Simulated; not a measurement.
Cs$_{2}$HO (slab)

```
Cs O H
1.0
     5.33182    0.00000    0.00000
    -1.77727    5.02689    0.00000
     0.00000    0.00000   22.35342
Cs O H
2 1 1
Direct
  0.50000 0.50000 0.17894
  0.00000 0.00000 0.37370
  0.00000 0.00000 0.51864
  0.04854 0.00000 0.56185
```

Not relaxed (largest force 1.3 eV/Å); spin-polarised.

Level of theory: DFT PBE, scalar-relativistic, plane waves, PAW.

The density is the valence pseudo-density of a PAW calculation; it isn't the true density close to the nuclei.

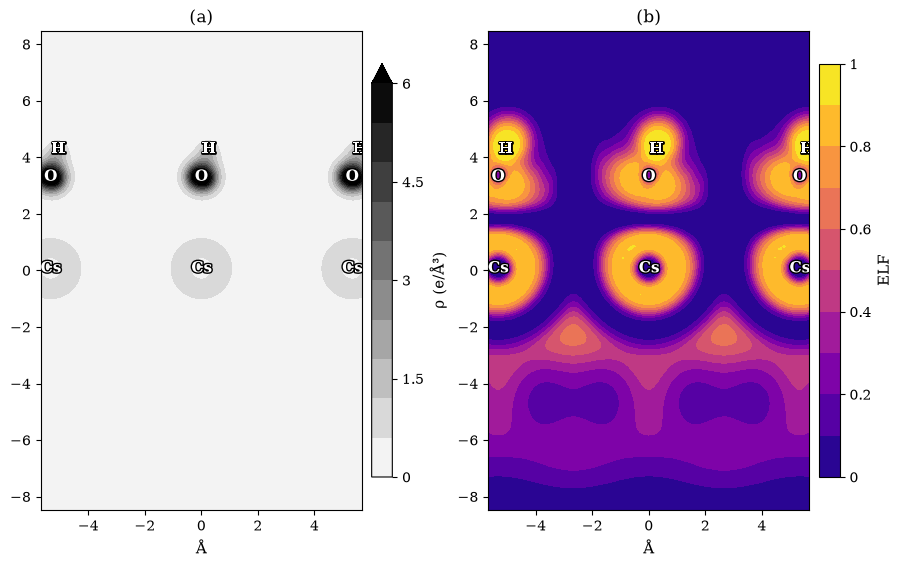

Figure 1. (a) valence electron density; (b) electron localisation function on the (010) plane of the calculation cell, a cut from vacuum to vacuum.

### What does the map show?

Atoms in the plane: Cs, O and H.
O–H (1.00 Å): ρ at the midpoint is about 3.5 e/Å³; the ELF climbs to about 1 towards the hydrogen, as it does in any bond to H (an ordinary covalent bond to hydrogen).
Cs–O (3.24 Å): ρ is about 0.08 e/Å³ halfway; the ELF is about 0.05 at the midpoint (no shared electron pair shows on this line).
The density dies away to nearly zero in the vacuum.
The features right at Cs lie inside the PAW spheres, where the map follows smoothed inner orbitals and isn't to be read closely.

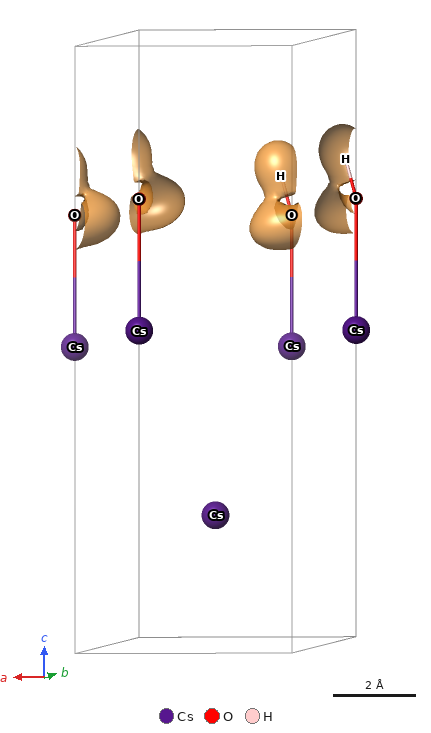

Figure 2. Isosurface of the electron localisation function at 0.75 (orange), seen at an oblique angle. Core shells and regions of very low density are left out. Sticks mark near contacts.

### Where are the electrons localised?

The surface consists of one joined region spread over several atoms (H, O), in which their bonds and any lone pairs are merged, counted in one cell of 4 atoms. Counts are for one cell; the picture repeats the cell along the surface.

### Metal or insulator at this level of theory?

It is gapless in this calculation (a metal or semimetal).

The PBE single point behind this (4 atoms in its input) took 11 min of wall time on one thread of Arm Neoverse V1, with a peak memory of 0.99 GiB. Launch command: `dft run input.yaml --threads 1 --pin off --max-ram 3072MiB --backend cpu --events-out ev --progress --plain --runs-dir out`. The host was shared with other jobs. The program was a development build.
